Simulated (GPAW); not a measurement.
# X-ray absorption near the P K edge of SnP beside the emission into the same level

SnP in the tetragonal space group I4mm; a = 3.831 Å and c = 5.963 Å. The nearest neighbours of the P atom in question are five Sn at 2.55 to 2.74 Å. GPAW gave the spectrum, with LDA and dipole transitions into the empty bands. The core level stays filled, so the final states are those of the ground state. Each line is drawn as a Gaussian of 0.9 eV full width that widens to 3.5 eV at 25 eV.

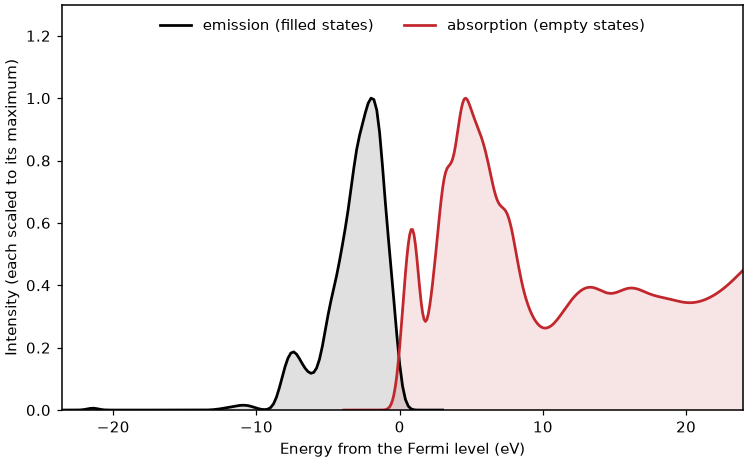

The emission is strongest 1.9 eV below the Fermi level, the absorption 4.6 eV above it. There is no gap on the mesh used, so the filled and empty parts meet. Both parts show the p character at the P atom: emission that of the filled bands, absorption that of the empty ones. Such bands belong to the neighbours as well. The missing core hole would change the absorption, in the first few eV most of all.

Values given without a source come from calculations.

Wall times of the underlying runs (GPAW, LDA, SnP, 2 atoms, cutoff 430 eV), all on 4 MPI ranks of Arm Neoverse V2, shared host:

| run | k-mesh | spectrum's k-mesh | empty bands | wall time |
| --- | --- | --- | --- | --- |
| SCF | 9×9×9 | – | – | 5 s |
| core-level spectrum | 12×12×12 | 11×11×11 | 29 | 66 s |
